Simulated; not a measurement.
# Charge state −1 of V_O in Ga2O3 (R-3c), part 2 of 2

Wanted: the geometry of V_O at charge −1 in Ga2O3 (R-3c), and the states that it brings. We take a cell of 80 host atoms with 1 O taken out.

Plane-wave PAW DFT, PBEsol; relaxation and single points of a defect supercell at fixed charge in a uniform background.

So far: The starting structure; Relaxation, PBEsol.

## (2) Relaxation, PBEsol (continued)

Level of this step: plane-wave PAW DFT, PBEsol; relaxation of all atoms of a defect supercell at fixed charge in a uniform background; PAW set soft_1.

The steps of the relaxation:

| step | energy less that of the first step (eV) | largest force component (eV/Å) |
| --- | --- | --- |
| 1 | 0.0000 | 1.4084 |
| 2 | -1.0950 | 0.8352 |
| 3 | -1.6698 | 0.2857 |
| 4 | -1.7073 | 0.2398 |
| 5 | -1.6947 | 0.2822 |
| 6 | -1.7297 | 0.0487 |
| 7 | -1.7341 | 0.0171 |
| 8 | -1.7343 | 0.0176 |

Relaxation step 5 was tried and not accepted.

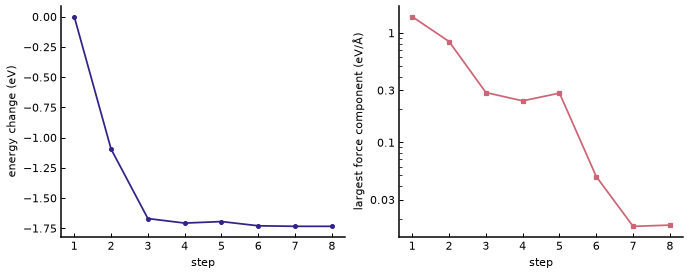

Energy and largest force along the relaxation.

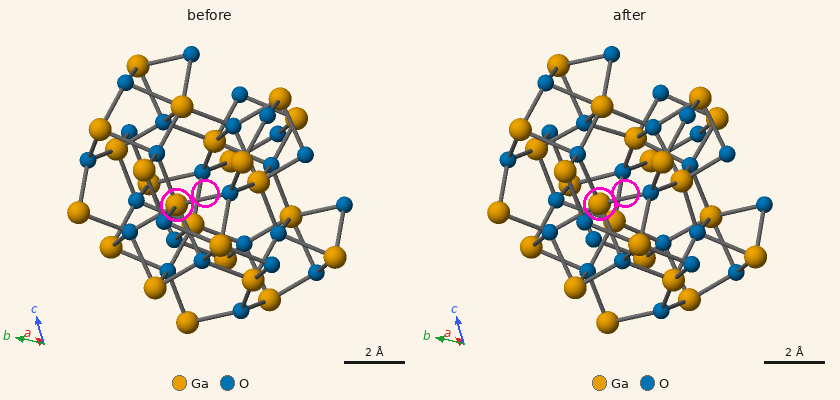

Before and after: the atoms that start within 5 Å of the centre. Ga1, which moves most, is ringed if it is among them. A ring with no atom in it marks the empty centre.

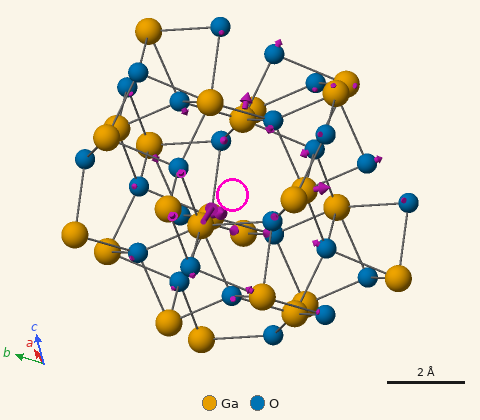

Displacements in the relaxation from the typed sites near the centre, exaggerated, the mean shift taken out; the longest in the cell stands for 0.30 Å. A ring marks the centre wherever it is empty.

The atoms that moved most (Å, from the sites as typed, ahead of the random displacement, the mean shift of all atoms taken out):

| atom | dx | dy | dz | length |
| --- | --- | --- | --- | --- |
| Ga1 | 0.248 | 0.039 | 0.166 | 0.301 |
| Ga42 | -0.156 | -0.193 | -0.165 | 0.298 |
| Ga52 | 0.042 | -0.075 | -0.071 | 0.112 |
| Ga53 | 0.043 | -0.073 | 0.071 | 0.110 |
| Ga33 | 0.055 | 0.050 | -0.005 | 0.075 |
| Ga4 | -0.071 | -0.023 | 0.005 | 0.074 |
| O20 | 0.043 | 0.043 | -0.001 | 0.061 |
| O48 | -0.059 | -0.016 | 0.001 | 0.061 |

The largest force component ends at 0.0176 eV/Å, within the tolerance of 0.02 eV/Å. The energy fell by 1.73 eV, counted from the randomly displaced start.

Neighbours of the ideal centre at the end:

| atom | distance (Å) |
| --- | --- |
| Ga1 | 1.639 |
| Ga42 | 1.645 |
| Ga52 | 2.186 |
| Ga53 | 2.190 |
| O79 | 2.564 |
| O19 | 2.565 |
| O15 | 2.680 |
| O54 | 2.686 |

## (3) Single point on the relaxed structure

Defect states can disperse in a cell of this size, so the energy is taken again at a 2×2×2 shifted mesh, on the relaxed structure. This run also reports how far each state near the gap is spread, and the spin density at the nuclei.

The sampling is now a 2×2×2 shifted mesh.

Contents of qm1_M1.point/input.yaml:

```yaml
crystal:
  checkpoint: "../qm1_M1.relax.run"
  host: checkpoint
total_charge: -1
basis:
  ecutwfc: 420
  xc_grid: 2
hamiltonian:
  xc: pbesol
  pseudopotentials: { kind: paw, paw: { folder: soft_1 }, xc_functional: pbe }
kpoints:
  mp_grid: { grid: [2, 2, 2], shift: [0.5, 0.5, 0.5] }
magnetization:
  spin_polarized: true
  initial_magnetization: 1
  spin_locking: { lock_magnetization: hard }
scf:
  occupations: { method: fermi_dirac, width: 0.01 }
  max_iter: 80
output:
  forces: true
  eigenvalues: true
  charged_corrections:
    epsilon: [4.48, 4.48, 4.34]
    static_epsilon: [13.08, 13.08, 18.82]
    defect_position: [0.625, 0.276392, 0.473608]
  eigenstates: { localisation: true }
  populations: true
  efg: {}
  band_densities: [{ bands: [v1, v1] }, { bands: [c1, c1] }]
  write_density: true
  write_potential: true
  volumetric_format: npy
  elf: true
checkpoint:
  read: "../qm1_M1.relax.run"
  write: "../qm1_M1.point.run"
  compress: false
  write_wavefunctions: false
  write_every: 100000
```

On the command line:

```console
> dft run input.yaml --threads 4 --pin off --max-ram 15073MiB --backend cpu --events-out ev --progress --plain --runs-dir out
```

Numbers of over 12 decimals in the logs are rounded to 6 here.

The program printed:

```text
[...]
crystal.checkpoint: the structure is that of <dir>, a `relax` run, at its step 8: its result, under pbesol at a charge of -1 e; 79 atoms read, 0 with a starting moment; crystal.structure_sha256 for this input is
[...]
Crystal: 79 atoms, lattice volume = 776.784 Å³
Basis set: ecut = 420 eV, 15215 PW (Γ), exchange–correlation on 144×144×144 points (8 copies of the dense FFT grid, shifted against one another)
Bands: 429, of which v1, the nominal top of the filled ones, is band 350 counted from 1 (349 counted from 0)
Symmetry: 1 space group operations
[...]
k-points: 4 of 8 (time reversal used)
[...]
Stability of the state it starts from, as read at its close in the collinear treatment: not read negative (Ritz values of 1 − χ₀K, real part plus size of imaginary part, from 1.0 to 1.4, by its mixing steps under no symmetry); [...]
Starting moments: Σ|m| = 1 μB on 79 of 79 sites; this step starts from the density that it was given
[...]
iter 1 solved again at ethr=1.03e-5 eV; its pass at ethr=3.10e-3 eV (dr2=7.19e-2 eV) is discarded
[...]
SCF iter   8: F=-146158.493504 eV  HF=-146158.493504 eV  |F-HF|=1.56e-8  |Δ(HF+E_count)|=   1.38e-8  Δρ=1.31e-6 (↑1.20e-6 ↓1.31e-6)  dr2=3.80e-8  dr2_m=2.65e-10  M=1.000 μB ∫|m|=1.112 μB  ethr=1.43e-11  ⟨swp⟩=7.2  Hψ=22530  notcnv=0
SCF 1 converged in 8 iterations: F = -146158.493504 eV  dr2 = 3.80e-8
[...]
SCF converged after 8 iterations
[...]
Magnetization: 1.0000 μB (350.0000 up, 349.0000 down)
Absolute magnetization: 1.0123 μB (∫|ρ↑−ρ↓|, with the PAW one-centre terms)
[...]
Per-site moments (μB) at R_I (Å): [(0.015898, 0.812698), (0.00344439, 0.800009), (0.00512102, 0.793904), [... 76 left out ...]
Free energy (F): -146158.493504 eV
[...]
Internal energy: -146158.493504 eV  (E = F + TS)
E sigma→0 (E₀):  -146158.493504 eV
Fermi energy:    12.610210 (↑ 13.185283, ↓ 11.333561) eV
[...]
--- Forces (eV/Å), atoms counted from 1 ---
  atom   1  Ga     0.20320842    -0.02944771     0.20136941
  atom   2  Ga     0.01983774    -0.03223511     0.10313847
  [... 12 atoms left out ...]
  atom  15  O     -0.07385410    -0.07339574    -0.20910468
  [... 3 atoms left out ...]
  atom  19  O     -0.00589572    -0.11572511     0.01064939
  [... 22 atoms left out ...]
  atom  42  Ga    -0.08565076    -0.19649652    -0.19853360
  [... 3 atoms left out ...]
  atom  46  O      0.08350294     0.05547161    -0.14183396
  [... 5 atoms left out ...]
  atom  52  Ga    -0.09361489     0.10516473     0.19339038
  atom  53  Ga    -0.03865560     0.13041361    -0.19314162
  atom  54  O      0.09942523     0.02775914     0.20691623
  [... 1 atom left out ...]
  atom  56  O     -0.08725484    -0.04683559     0.13869322
  [... 22 atoms left out ...]
  atom  79  O      0.10158117    -0.05414400    -0.01019462
  max |Σ_I F_I| component: 2.47e-5 eV/Å
--- PAW observables at the nuclei: V_zz in 10²¹ V/m², potentials from the cell's mean, atoms counted from 1 ---
  atom   1  Ga V_zz =    +4.325943   η = 0.4904   by run symmetry: allowed
            electrostatic potential = -4134.603768 V   contact ρ = 191143.293664 e/Å³   contact ρ_s (e/Å³): all electrons +3.904257, valence +3.858684
  [... 26 lines on atoms farther from the defect left out ...]
  atom  15  O  V_zz =    -6.132006   η = 0.8426   by run symmetry: allowed
[...]
atom  19  O  V_zz =    -5.126413   η = 0.3122   by run symmetry: allowed
[...]
atom  42  Ga V_zz =    +4.329167   η = 0.4871   by run symmetry: allowed
[...]
atom  46  O  V_zz =    -5.253674   η = 0.7280   by run symmetry: allowed
[...]
atom  52  Ga V_zz =    +5.285750   η = 0.0530   by run symmetry: allowed
[...]
atom  53  Ga V_zz =    +5.281455   η = 0.0479   by run symmetry: allowed
[...]
atom  54  O  V_zz =    -6.124981   η = 0.8434   by run symmetry: allowed
[...]
atom  56  O  V_zz =    -5.258269   η = 0.7270   by run symmetry: allowed
[...]
atom  79  O  V_zz =    -5.113220   η = 0.3103   by run symmetry: allowed
[...]
F Makov-Payne    = n/a  (the rows are of the electrons' constant alone; dft place-levels tells what screens the charge)
[...]
--- Band table (eV; the first three rows and the last of 8) ---
[...]
[... further k-points left out ...]
--- Löwdin populations: 79 sites ---
  site symbol       q [e]    m [muB]
     0     Ga     12.3064     0.0575
     1     Ga     12.0018     0.0114
  [... 12 atoms left out ...]
    14      O      6.6457     0.0147
  [... 3 atoms left out ...]
    18      O      6.6453     0.0121
  [... 22 atoms left out ...]
    41     Ga     12.3051     0.0576
  [... 3 atoms left out ...]
    45      O      6.6524     0.0104
  [... 5 atoms left out ...]
    51     Ga     12.0425     0.0225
    52     Ga     12.0428     0.0225
    53      O      6.6457     0.0147
  [... 1 atom left out ...]
    55      O      6.6524     0.0104
  [... 22 atoms left out ...]
    78      O      6.6453     0.0121
  spilling = 0.002493 (of n_electrons = 699.000000)
--- Band densities, each state counted as filled ---
  window                                       electrons  max residual (eV)  cut levels
  bands: [v1, v1]                    1.000000 + 1.000000             2.6e-5           0
  bands: [c1, c1]                    1.000000 + 1.000000             2.1e-5           0
```

The job ended after 5.5 min (4 threads of Arm Neoverse V1, shared host; peak memory 6.3 GiB; 22 min of CPU time).

Under PBEsol at a 2×2×2 shifted mesh the largest force component on this structure is 0.21 eV/Å, so it isn't at rest in these settings.

States next to the filling edge at the first k-point, on the run's own zero (eigenstates.tsv). The participation number counts the atoms that a state is spread over, of 79; bands count from 0.

| spin | band | energy (eV) | occupation | participation | largest share on | share |
| --- | --- | --- | --- | --- | --- | --- |
| down | 343 | 8.647 | 1.00 | 39.6 | O75 | 0.04 |
| down | 344 | 8.679 | 1.00 | 43.2 | O48 | 0.04 |
| down | 345 | 8.704 | 1.00 | 29.3 | O78 | 0.06 |
| down | 346 | 8.742 | 1.00 | 18.0 | O7 | 0.14 |
| down | 347 | 8.794 | 1.00 | 16.8 | O26 | 0.14 |
| down | 348 | 10.158 | 1.00 | 12.1 | Ga1 | 0.18 |
| down | 349 | 12.298 | 0.00 | 71.5 | Ga1 | 0.04 |
| down | 350 | 13.625 | 0.00 | 25.2 | Ga42 | 0.11 |
| down | 351 | 13.975 | 0.00 | 27.6 | Ga42 | 0.11 |
| down | 352 | 14.163 | 0.00 | 22.5 | Ga53 | 0.10 |
| down | 353 | 14.670 | 0.00 | 32.7 | Ga52 | 0.09 |
| up | 344 | 8.664 | 1.00 | 43.2 | O48 | 0.04 |
| up | 345 | 8.689 | 1.00 | 29.2 | O78 | 0.06 |
| up | 346 | 8.728 | 1.00 | 17.8 | O7 | 0.14 |
| up | 347 | 8.780 | 1.00 | 16.7 | O26 | 0.14 |
| up | 348 | 10.095 | 1.00 | 12.2 | Ga1 | 0.18 |
| up | 349 | 12.267 | 1.00 | 71.9 | Ga1 | 0.03 |
| up | 350 | 13.577 | 0.00 | 22.4 | Ga42 | 0.12 |
| up | 351 | 13.927 | 0.00 | 30.0 | Ga42 | 0.10 |
| up | 352 | 14.117 | 0.00 | 22.8 | Ga53 | 0.10 |
| up | 353 | 14.636 | 0.00 | 32.3 | Ga52 | 0.09 |
| up | 354 | 14.923 | 0.00 | 62.1 | Ga3 | 0.03 |

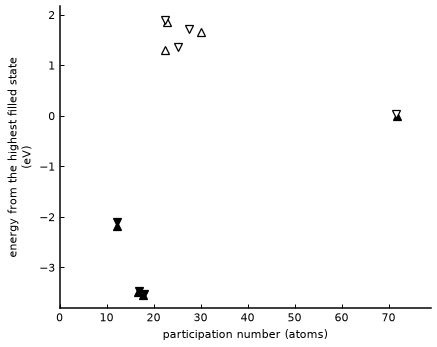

States next to the filling edge at the first k-point: energy against spread. Filled marks are occupied, open marks empty; triangles up and down are the spins.

Löwdin populations of the atoms near the centre, and their excess over far atoms of the same element, which can also hold differences between inequivalent host sites (the log counts sites from 0):

| atom | distance from the centre (Å) | electrons | excess |
| --- | --- | --- | --- |
| Ga1 | 1.64 | 12.306 | 0.307 |
| Ga42 | 1.64 | 12.305 | 0.306 |
| Ga52 | 2.19 | 12.043 | 0.043 |
| Ga53 | 2.19 | 12.043 | 0.043 |
| O79 | 2.56 | 6.645 | -0.006 |
| O19 | 2.57 | 6.645 | -0.006 |
| O15 | 2.68 | 6.646 | -0.005 |
| O54 | 2.69 | 6.646 | -0.005 |

The atoms' spheres hold 0.55 of the 1 μB, none over 0.02 μB.

Contact couplings A = (2/3) μ0 ge μB gN μN ρs / (2S h), for each element's most abundant magnetic isotope:

| atom | isotope | distance from the centre (Å) | contact spin density (e/Å³) | A (MHz) |
| --- | --- | --- | --- | --- |
| Ga42 | 69Ga | 1.64 | 3.91 | 623.3 |
| Ga1 | 69Ga | 1.64 | 3.90 | 622.4 |
| Ga31 | 69Ga | 4.36 | 2.21 | 352.2 |
| Ga71 | 69Ga | 4.36 | 2.20 | 350.9 |
| Ga14 | 69Ga | 4.47 | 1.86 | 297.3 |
| Ga13 | 69Ga | 4.47 | 1.86 | 297.0 |
| Ga53 | 69Ga | 2.19 | 1.77 | 282.5 |
| Ga52 | 69Ga | 2.19 | 1.77 | 281.6 |
| Ga3 | 69Ga | 4.66 | 1.66 | 264.7 |
| Ga34 | 69Ga | 4.66 | 1.66 | 264.0 |

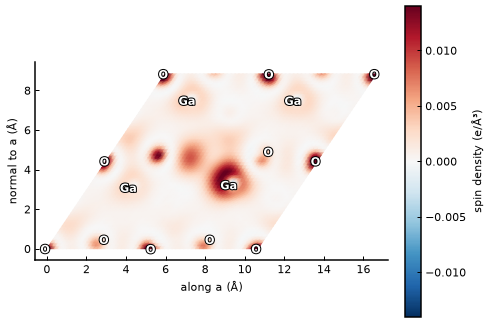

Spin density in the ac plane at fractional y = 0.276, through the centre, with atoms of Ga and O within 0.45 Å of it.

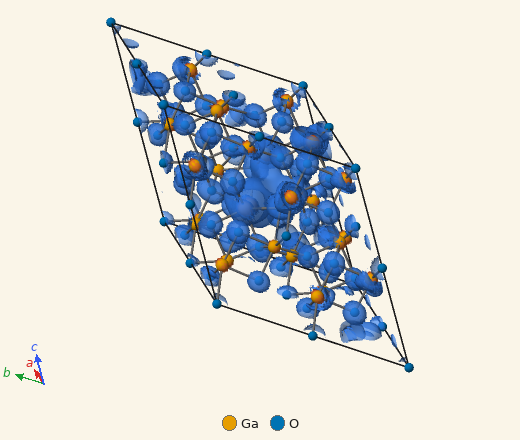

Surfaces of spin density = ±0.0029 e/Å³, which hold about 50 % of the integral of its size. The two colours are the two signs. Bonds to atoms that aren't drawn are left out.

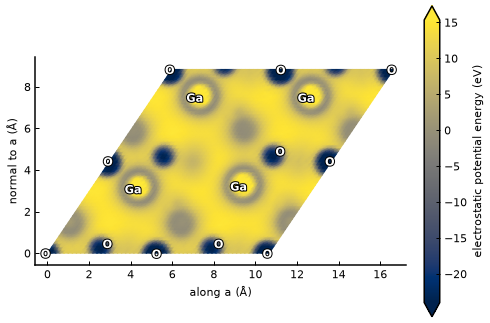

Electrostatic potential energy in the ac plane at fractional y = 0.276, through the centre, with atoms of Ga and O within 0.45 Å of it. With pseudopotentials it is smooth inside the atoms' cores, unlike the true potential.

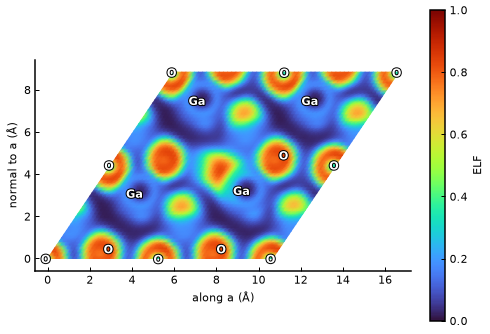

ELF in the ac plane at fractional y = 0.276, through the centre, with atoms of Ga and O within 0.45 Å of it. It is the smooth field of the valence electrons, not physical close to the nuclei.

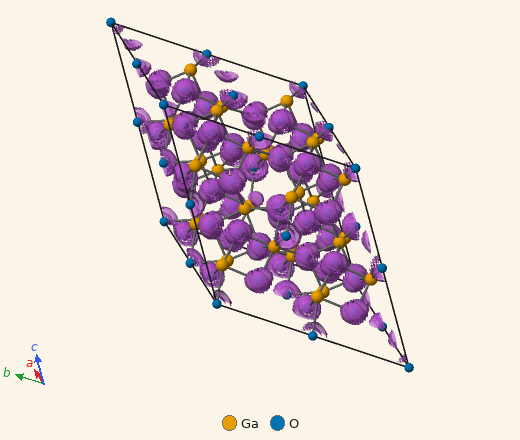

Surface of ELF = 0.78. Bonds to atoms that aren't drawn are left out.

From the caveats of place-levels on the PBEsol run of this state at a 2×2×2 shifted mesh, each cut to its opening words:

- charge −1 (1 μB): how wide its charge is, is not read beside other atoms or cores, and a band state would take no correction
- charge −1 (1 μB): a band-filling correction moves a carrier to the host's band edge, which changes its energy by -1.261 eV
- charge −1 (1 μB): the host's ions (past the first shell or, of a walk that freed a part, those that it held) aren't shown at rest: they stand up to 0.075 Å off their sites, 0.65 [...]
- charge −1 (1 μB): its displacements don't fall off away from the defect: farther atoms stand 0.015 Å off the host's places
- charge −1 (1 μB): its moments are held at its close (magnetization.spin_locking), by a field of 0.312 eV a Bohr magneton, and its energy and levels are of the state that this [...]

## (4) What came out

- charge: −1
- total moment: 1.00 μB, locked in the input
- energy gained in the first finished relaxation of this state as set up: 1.73 eV, from the randomly displaced start
- largest displacement from the ideal sites: 0.30 Å
- atoms nearest to the centre: Ga 1.64, Ga 1.64, Ga 2.19, Ga 2.19, O 2.56, O 2.57 Å
- states at the filling edge: highest filled above lowest empty

**Reading.** At charge −1 the cell relaxes by 1.73 eV from its start (a figure that depends in part on that start) in its first finished relaxation; after the last one (PBEsol) atoms stand up to 0.30 Å from the ideal sites. place-levels (PBEsol) holds charge −1 at 1 μB, and puts (0/−1) at 2.70 eV (with band filling) above the valence top, with a gap of 2.70 eV. The energy fell by 1.734 eV from the randomly displaced start; against the sites as typed, Ga1 ends farthest off, by 0.30 Å, once the mean shift is taken out. Against a neutral run at the same places, place-levels reads the difference in charge as wide (3.31 Å where it is widest against the cell, wide from 1.43 Å); the carrier so read can be that of either run. Under PBEsol at a 2×2×2 shifted mesh, the highest filled level lies above the lowest empty one, over k-points or spin channels, under a smearing of 0.01 eV. Under PBEsol at a 2×2×2 shifted mesh, the place-levels run that reads this state adds a band-filling term of -1.26 eV, which it does where it finds carriers beyond a band edge of the host. Under PBEsol the spin or a carrier reads as spread out; as far as it is, those hyperfine couplings shrink as the cell grows and aren't those of a centre alone. What this leaves open: PBEsol makes the gap too small and tends to spread out bound carriers; force components of up to 0.21 eV/Å remain in a run at the final settings.

[Logs are printed without paths, hosts, clocks, repeated set-up lines and the standing remarks that a program may print on its own settings, such as how far it seeks lower states.]

[Hosts, paths, dates, database ids (printed as entryN), source tags and the programs' standing remarks are cut or masked in the printed files.]

[A defect's name tells the site on which it was built; relaxed atoms can leave that site.]

[For some hosts the program warned that the k-mesh of the response run may be too coarse for force constants and the static dielectric constant; such warnings are not shown here.]
